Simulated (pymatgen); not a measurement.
# Ba₄Ca₄Cu₆Hg₂O₁₇ seen with X-rays and with neutrons

Ba₄Ca₄Cu₆Hg₂O₁₇ in the tetragonal space group I4/mmm, a = 5.462 Å and c = 32.047 Å (computed by DFT). Both patterns were computed from this one structure by kinematic theory, for Cu Kα radiation (1.5418 Å) and neutrons of 2.0775 Å (nuclear scattering alone). The axis d doesn’t depend on the wavelength, so lines of the same planes stand at the same place.

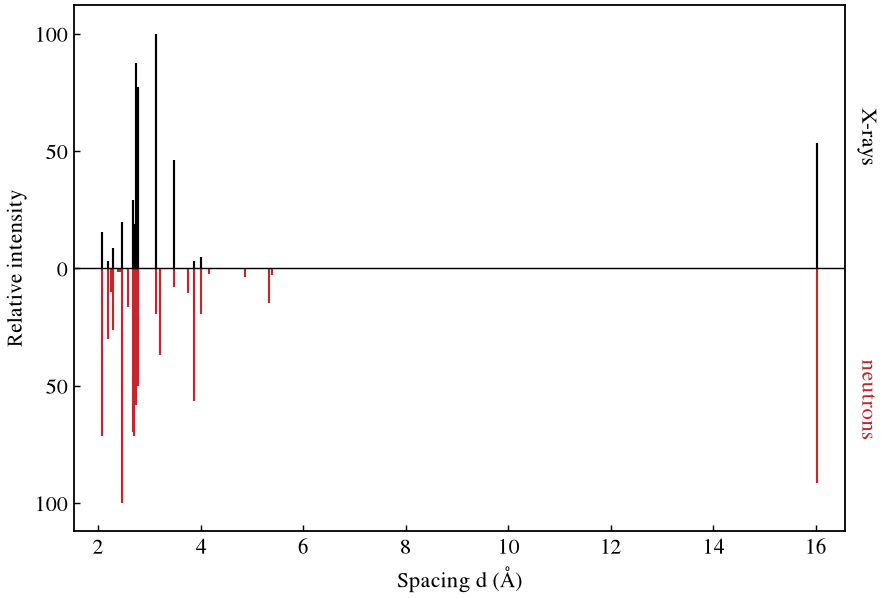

In the range that both cover, (116) (d = 3.130 Å) is the strongest line with X-rays and (1 1 10) (d = 2.466 Å) with neutrons. (1 1 10) goes from 20 % with X-rays to 100 % with neutrons. (116) goes from 100 % with X-rays to 20 % with neutrons. X-rays scatter from electrons, so Hg with 80 of them outweighs O with 8, and the atoms' scattering falls off towards small d. Neutrons scatter from nuclei, without such a fall-off, and with scattering lengths that have nothing to do with the number of electrons: 12.7 fm for Hg, 5.1 fm for Ba, 7.7 fm for Cu, 4.7 fm for Ca and 5.8 fm for O. Both patterns are scaled to their strongest line in the range shown; lines under about 2 % are missing. The structure is taken as given: this run doesn't tell whether it is the form that the compound takes at room conditions.

Measured cost of the runs behind these results (pymatgen, Ba4Ca4Cu6Hg2O17), all on 1 thread of Arm Neoverse V2, shared host:

| run | wall time |
| --- | --- |
| X-ray powder pattern | 1.3 s |
| neutron powder pattern | 1.2 s |
